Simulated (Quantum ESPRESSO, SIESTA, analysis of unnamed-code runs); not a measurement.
## Where Se_As puts its levels in AlAs (F-43m) (SIESTA)

Question: at which Fermi levels does Se_As in AlAs (F-43m) change its charge? Model: a cell of 54 host atoms with 1 As taken out and 1 Se put in.

Program: SIESTA 5.4.2. Level of theory: SIESTA numerical-orbital DFT, PBEsol, DZP basis, PseudoDojo 0.4.1 potentials converted to PSML; charged supercells in a uniform background, point-charge correction with alignment at far sites. Results are calculated unless marked as measured.

### 1. The structure

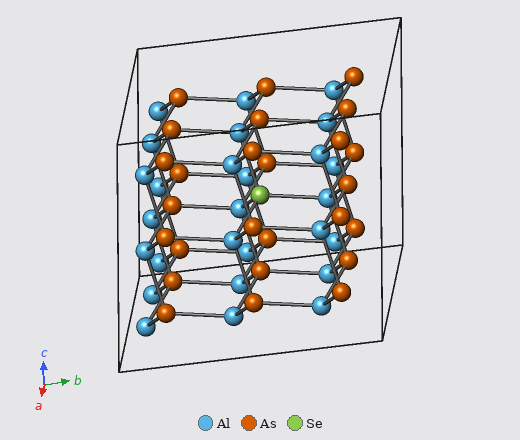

Start, viewed slightly off an axis; aluminium blue, arsenic orange, selenium green.

The cell holds 54 atoms: 27 Al, 26 As and 1 Se. Cell: a = 12.091 Å, b = 12.091 Å, c = 12.091 Å, α = 59.9°, β = 59.9°, γ = 59.9°. It derives from AlAs (space group F-43m). Nearest the centre at fractional (0.417, 0.417, 0.417): Se28 at 0.00 Å, Al29 at 2.47 Å, Al45 at 2.47 Å, Al33 at 2.47 Å, Al27 at 2.47 Å, As16 at 4.03 Å, As24 at 4.03 Å, As12 at 4.03 Å.

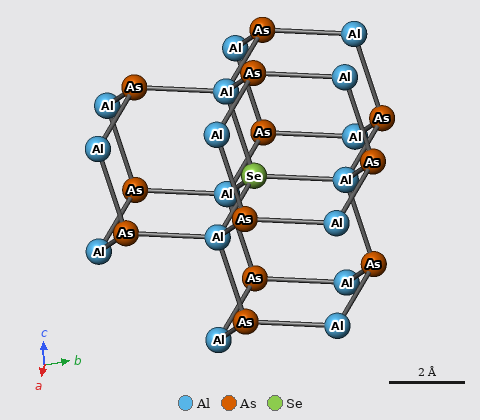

The atoms within 5 Å of the centre.

As a file:

```xyz
54
Lattice="0.0079 8.5500 8.5500 8.5500 0.0079 8.5500 8.5500 8.5500 0.0079" Properties=species:S:1:pos:R:3 pbc="T T T"
Al    0.0004    0.0004    0.0004
As    1.4252    1.4252    1.4252
Al    2.8504    2.8504    0.0030
As    4.2752    4.2752    1.4278
Al    5.7004    5.7004    0.0056
As    7.1252    7.1252    1.4305
Al    2.8504    0.0030    2.8504
As    4.2752    1.4278    4.2752
Al    5.7004    2.8530    2.8530
As    7.1252    4.2778    4.2778
Al    8.5503    5.7030    2.8556
As    9.9752    7.1278    4.2805
Al    5.7004    0.0056    5.7004
As    7.1252    1.4305    7.1252
Al    8.5503    2.8556    5.7030
As    9.9752    4.2805    7.1278
Al   11.4003    5.7056    5.7056
As   12.8252    7.1304    7.1304
Al    0.0030    2.8504    2.8504
As    1.4278    4.2752    4.2752
Al    2.8530    5.7004    2.8530
As    4.2778    7.1252    4.2778
Al    5.7030    8.5503    2.8556
As    7.1278    9.9752    4.2805
Al    2.8530    2.8530    5.7004
As    4.2778    4.2778    7.1252
Al    5.7030    5.7030    5.7030
Se    7.1278    7.1278    7.1278
Al    8.5530    8.5530    5.7056
As    9.9778    9.9778    7.1304
Al    5.7030    2.8556    8.5503
As    7.1278    4.2805    9.9752
Al    8.5530    5.7056    8.5530
As    9.9778    7.1304    9.9778
Al   11.4029    8.5556    8.5556
As   12.8278    9.9804    9.9804
Al    0.0056    5.7004    5.7004
As    1.4305    7.1252    7.1252
Al    2.8556    8.5503    5.7030
As    4.2805    9.9752    7.1278
Al    5.7056   11.4003    5.7056
As    7.1304   12.8252    7.1304
Al    2.8556    5.7030    8.5503
As    4.2805    7.1278    9.9752
Al    5.7056    8.5530    8.5530
As    7.1304    9.9778    9.9778
Al    8.5556   11.4029    8.5556
As    9.9804   12.8278    9.9804
Al    5.7056    5.7056   11.4003
As    7.1304    7.1304   12.8252
Al    8.5556    8.5556   11.4029
As    9.9804    9.9804   12.8278
Al   11.4056   11.4056   11.4056
As   12.8304   12.8304   12.8304
```

The host's dielectric constants go in as inputs: 10.53 for the electrons alone, 12.59 with the ions, from a response run on this crystal (DFPT, PBEsol, Quantum ESPRESSO) at that run's own cell.

The cell's shortest repeat is 12.1 Å.

The primitive cell was relaxed at this level beforehand, to 46.23 Å³.

The defect-free supercell was relaxed beforehand, from displaced atoms: they ended at most 0.01 Å from the sites they started about, so the symmetric structure holds.

### 2. Band edges

Levels are counted from the valence top, which comes from the unit cell, dense mesh; the energy of the host comes from the defect-free supercell at the defects' own k-points, so that the host's part of the sampling error cancels.

File host.fdf:

```
SystemName                      AlAs
SystemLabel                     host
NumberOfSpecies                 2
NumberOfAtoms                   2
%block ChemicalSpeciesLabel
  1   13 Al
  2   33 As
%endblock ChemicalSpeciesLabel
LatticeConstant                 1.0 Ang
%block LatticeVectors
     0.002620000     2.849984000     2.849984000
     2.849984000     0.002620000     2.849984000
     2.849984000     2.849984000     0.002620000
%endblock LatticeVectors
AtomicCoordinatesFormat         Fractional
%block AtomicCoordinatesAndAtomicSpecies
     0.000068741     0.000068741     0.000068741  1
     0.249926875     0.249926875     0.249926875  2
%endblock AtomicCoordinatesAndAtomicSpecies
%block kgrid.MonkhorstPack
   10   0   0  0.00
    0  10   0  0.00
    0   0  10  0.00
%endblock kgrid.MonkhorstPack
XC.Functional                   GGA
XC.Authors                      PBEsol
PAO.BasisSize                   DZP
PAO.EnergyShift                 0.005 Ry
Mesh.Cutoff                     300 Ry
OccupationFunction              FD
ElectronicTemperature           0.01 eV
MaxSCFIterations                150
SCF.MustConverge                true
SCF.Mixer.Method                Pulay
SCF.Mixer.Weight                0.2
SCF.Mixer.History               10
SCF.DM.Tolerance                1.0e-4
SCF.H.Tolerance                 1.0e-3 eV
WriteForces                     true
Charge.Mulliken                 end
```

The run is started by

```console
$ OMP_NUM_THREADS=1 siesta host.fdf > host.out
```

Log:

```text
Version         : 5.4.2

                           ***********************
                           *  WELCOME TO SIESTA  *
                           ***********************

[...]
reinit: Reading from file host.fdf

reinit: -----------------------------------------------------------------------
reinit: System Name: AlAs
reinit: -----------------------------------------------------------------------
reinit: System Label: host
reinit: -----------------------------------------------------------------------

initatom: Reading input for the pseudopotentials and atomic orbitals ----------
Species number:   1 Atomic number:   13 Label: Al
Species number:   2 Atomic number:   33 Label: As

[... pseudopotential checks and orbital generation ...]

prinput: Basis input

PAO.BasisType split

%block ChemicalSpeciesLabel
    1   13 Al                      # Species index, atomic number, species label
    2   33 As                      # Species index, atomic number, species label
%endblock ChemicalSpeciesLabel

%block PAO.Basis                 # Define Basis set
# WARNING: This information might be incomplete!
[...]
(Free)E + p*V (eV/cell)    -2945.8793
Target enthalpy (eV/cell)    -2945.8670
[...]
siesta: Final energy (eV):
siesta:  Band Struct. =    -477.781106
siesta:       Kinetic =    2094.732736
siesta:       Hartree =    1025.460157
siesta:         Exch. =    -629.533925
siesta:         Corr. =     -39.760155
siesta:   Exch.-corr. =    -669.294080
siesta:  Ion-electron =   -4159.135716
siesta:       Ion-ion =   -1237.630123
siesta:         Total =   -2945.867026
siesta:         Fermi =      -4.866409
[...]
siesta: Stress tensor (static) (eV/Ang**3):
siesta:     0.000267   -0.000277   -0.000277
siesta:    -0.000277    0.000267   -0.000277
siesta:    -0.000277   -0.000277    0.000267
[...]
siesta: Cell volume =         46.233628 Ang**3
[...]
siesta: Pressure (static):
siesta:                Solid            Molecule  Units
siesta:          -0.00000290         -0.00000292  Ry/Bohr**3
siesta:          -0.00026654         -0.00026794  eV/Ang**3
siesta:          -0.42704974         -0.42929517  kBar
[...]
mulliken: Qtot =       18.000

Mulliken Atomic Populations:
Atom #   charge [q] valence [e]  Species
     1    -0.460703    3.460703  Al
     2     0.460703   14.539297  As
 Total     0.000000

Job completed
```

Elapsed: 19 s, on 1 MPI rank of Arm Neoverse V1, shared host; peak memory 0.2 GiB.

The gap at this level is 1.52 eV.

Test of the sampling: at one point at (¼, ¼, ¼) the host's energy lies 98 meV an atom above its value on the primitive cell's dense mesh, too far, so all defect runs take a 2×2×2 mesh.

[end of part 1 of 2]

[Logs are printed without paths, hosts, clocks, repeated set-up lines and the standing remarks that a program may print on its own settings, such as how far it seeks lower states.]

[Hosts, paths, dates, database ids (printed as entryN), source tags and the programs' standing remarks are cut or masked in the printed files.]

[For some hosts the program warned that the k-mesh of the response run may be too coarse for force constants and the static dielectric constant; such warnings are not shown here.]

[Charge tables in the logs are Mulliken or Hirshfeld populations, whose sizes and signs can differ; where basis functions stand at a vacancy, SIESTA counts their charge against the missing atom's valence.]

[In relaxation paths of CP2K, step 0 can be the structure after the first move, since the trajectory file begins there, and the last row can be the final structure solved once more.]

[This study's Quantum ESPRESSO runs used version 7.5.]
